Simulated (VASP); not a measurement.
# TiAl: structure and properties in VASP, part 4 of 4

What structure does TiAl take at this level, and what are its properties? The start is a computed cell from the Materials Project.

VASP 6.6.1; r2SCAN; plane waves and PAW (Ti_sv, Al).

Still holding for the runs below: This run has no spin polarisation. Its electron count is odd, so without a moment it is a metal by construction. The k-mesh is coarse for a metal.

So far. Step 10 (Volume scan with r2SCAN (run 4)): The run ends at a pressure of 0.07 GPa. Step 11 (Volume scan with r2SCAN (run 5)): The pressure falls from 0.07 to -2.21 GPa, so it vanishes between these two volumes.

## (12) Volume scan with r2SCAN (run 6) (continued)

From OUTCAR (step 12):

```text
  Total       -0.9084583     -0.9084583     -0.9084583     -0.0000000      0.0000000      0.0000000
  in kB      -43.8669312    -43.8669312    -43.8669312     -0.0000000      0.0000000      0.0000000
  external PRESSURE =     -43.8669312 kB  Pullay stress =       0.0000000 kB

 POSITION                                       TOTAL-FORCE (eV/Angst)
 -----------------------------------------------------------------------------------
      0.00000      0.00000      0.00000         0.000000      0.000000      0.000000
      1.60668      1.60668      1.60668         0.000000      0.000000      0.000000
 -----------------------------------------------------------------------------------
    total drift:                                0.000000      0.000000      0.000000

  FREE ENERGIE OF THE ION-ELECTRON SYSTEM (eV)
  ---------------------------------------------------
  free  energy   TOTEN  =       -20.2847531120 eV

  energy  without entropy=      -20.2796124188  energy(sigma->0) =      -20.28303955

[... 1 part as in an earlier step ...]

[... 2 further parts left out ...]
[key lines of the parts left out:]
E-fermi :   8.4938
```

The pressure falls from -2.21 to -4.39 GPa.

The run ends at a pressure of -4.39 GPa.

## (13) Volume scan with r2SCAN (run 7)

A prediction first. A parabola through the 6 pressures of evenly scaled cells so far, P = 0.08 -121.6 t +210 t² GPa with t = ln(V/V₁) and V₁ the volume at scale 1, gives -6.29 GPa at t = +0.0583.

Input file INCAR:

```
SYSTEM = TiAl
PREC = Accurate
ENCUT = 400
EDIFF = 1E-06
NELM = 100
ISMEAR = 1
SIGMA = 0.2
LREAL = .FALSE.
ALGO = Normal
METAGGA = R2SCAN
LASPH = .TRUE.
NBANDS = 13
LORBIT = 11
LWAVE = .FALSE.
LCHARG = .FALSE.
KPAR = 2
ISIF = 2
```

Input file POSCAR:

```
TiAl
1.0
    3.2338282899      0.0000000000      0.0000000000
    0.0000000000      3.2338282899      0.0000000000
    0.0000000000      0.0000000000      3.2338282899
Ti Al
1 1
Direct
    0.0000000000      0.0000000000      0.0000000000
    0.5000000000      0.5000000000      0.5000000000
```

Input file KPOINTS:

```
Automatic mesh
0
Gamma
8 8 8
0 0 0
```

PAW data sets: Ti_sv and Al (PBE family, release 64).

Launch:

```
$ mpirun -np 2 vasp_std
```

The program printed:

```text
[... set-up lines as in an earlier step ...]
 entering main loop
       N       E                     dE             d eps       ncg     rms          rms(c)
DAV:   1     0.812755223084E+02    0.81276E+02   -0.65048E+03   915   0.996E+02
DAV:   2    -0.194892897448E+02   -0.10076E+03   -0.97236E+02   940   0.292E+02
DAV:   3    -0.248368999748E+02   -0.53476E+01   -0.51882E+01  1372   0.682E+01
DAV:   4    -0.250038876878E+02   -0.16699E+00   -0.16677E+00  1063   0.106E+01
[...]
DAV:  11    -0.202648755330E+02    0.96383E-05   -0.13568E-04  1044   0.145E-01    0.208E-02
DAV:  12    -0.202648733439E+02    0.21891E-05   -0.59583E-06  1070   0.311E-02    0.570E-03
DAV:  13    -0.202648730098E+02    0.33412E-06   -0.20040E-06  1013   0.174E-02
   1 F= -.20264873E+02 E0= -.20263135E+02  d E =-.521480E-02
```

Wall time 10 s (2 MPI ranks of Intel Xeon 6975P-C (Granite Rapids), shared host); peak memory 0.26 GiB; 16 s of CPU time.

OUTCAR, selected parts (step 13):

```text
  Total       -1.3231223     -1.3231223     -1.3231223     -0.0000000     -0.0000000      0.0000000
  in kB      -62.6844329    -62.6844329    -62.6844329     -0.0000000     -0.0000000      0.0000000
  external PRESSURE =     -62.6844329 kB  Pullay stress =       0.0000000 kB

 POSITION                                       TOTAL-FORCE (eV/Angst)
 -----------------------------------------------------------------------------------
      0.00000      0.00000      0.00000         0.000000      0.000000      0.000000
      1.61691      1.61691      1.61691         0.000000      0.000000      0.000000
 -----------------------------------------------------------------------------------
    total drift:                                0.000000      0.000000      0.000000

  FREE ENERGIE OF THE ION-ELECTRON SYSTEM (eV)
  ---------------------------------------------------
  free  energy   TOTEN  =       -20.2648730098 eV

  energy  without entropy=      -20.2596582111  energy(sigma->0) =      -20.26313474

[... 1 part as in an earlier step ...]

[... 2 further parts left out ...]
[key lines of the parts left out:]
E-fermi :   8.2987
```

The pressure falls from -4.39 to -6.27 GPa. The parabola predicted -6.29 GPa, -0.02 GPa off.

## (14) Comparing the runs

Times are for 2 MPI ranks of Intel Xeon 6975P-C (Granite Rapids), shared host. Results by setting:

```
no.  volume scale  energy above the lowest point (meV/atom)  pressure (GPa)   time  memory (GiB)
  1          0.94                                     26.63           8.405  9.2 s          0.23
  2          0.96                                     12.02           5.398   10 s          0.23
  3          0.98                                      3.35           2.596  9.2 s          0.26
  4             1                                         0         0.06956  9.2 s          0.26
  5          1.02                                      1.49          -2.206    9 s          0.25
  6          1.04                                      7.37          -4.387  9.6 s          0.26
  7          1.06                                     17.32          -6.268   10 s          0.26
```

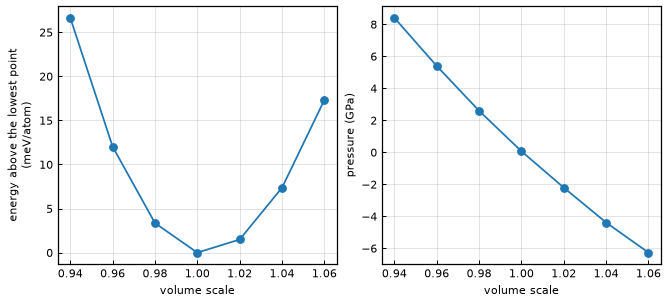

The series as plots.

## (15) Fit for r2SCAN

This step: Birch-Murnaghan fit, r2SCAN; plane waves and PAW (VASP 6.6.1).

Derived from the runs above.

This step gave:

* pressure derivative of the bulk modulus: 3.801
* r.m.s. error of the fit: 1.37e-5 eV/atom
* minimum inside the sampled range: yes
* bulk modulus: 120.1 GPa
* equilibrium volume of the fit: 16.01 Å³/atom

Energy above the fitted minimum against volume:

```csv
volume (Å³/atom),energy above the fitted minimum (eV/atom)
14.995,0.0267
15.314,0.0121
15.633,0.00344
15.952,9.0e-5
16.271,0.00158
16.590,0.00746
16.909,0.0174
```

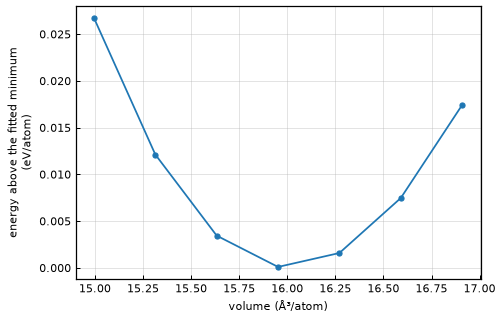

Energy above the fitted minimum against volume.

The fitted volume lies +0.35 % from the relaxed one. At a finite cutoff and mesh the minimum of the energy and the zero of the stress don't quite coincide, and the relaxation stops at a threshold.

## (16) Results

```json
{
 "relaxed volume": "15.95 Å³/atom",
 "relaxed conventional cell a, b, c": "3.172, 3.172, 3.172 Å",
 "space group after relaxing, within 0.02 Å": "Pm-3m (No. 221)",
 "band gap": "none, a metal",
 "DOS at the Fermi level": "2.19 states/eV/cell",
 "largest field gradient Vzz": "zero within the noise on all sites",
 "bulk modulus from the fit": "120 GPa",
 "volume from the fit": "16.0 Å³/atom"
}
```

With r2SCAN, TiAl relaxes to 15.95 Å³/atom in space group Pm-3m (held by the symmetry of the run), comes out as a metal and has a bulk modulus of 120 GPa. Band structure (r2SCAN): Of the bands kept, 1 crosses the Fermi level on this path. The k-sampling is coarse for a metal, so the Fermi level, pressures and the shape of the cell carry errors. With an odd electron count and no spin the cell is a metal by construction. No search among competing phases was made, and a listed structure need not be the one stable at ambient conditions. All values are for a static lattice at zero temperature.

[Lines on the potential files, build, host, timing and source positions are cut from VASP's logs without a mark.]

[Logs are printed without paths, hosts, clocks, repeated set-up lines and the standing remarks that a program may print on its own settings, such as how far it seeks lower states.]

[Hosts, paths, dates, database ids (printed as entryN), source tags and the programs' standing remarks are cut or masked in the printed files.]

[A measured line is paired with the nearest computed mode of its activity, which favours agreement.]

[In band tables of VASP the shares of atoms and orbitals are scaled to a sum of 1 inside the atoms' spheres.]
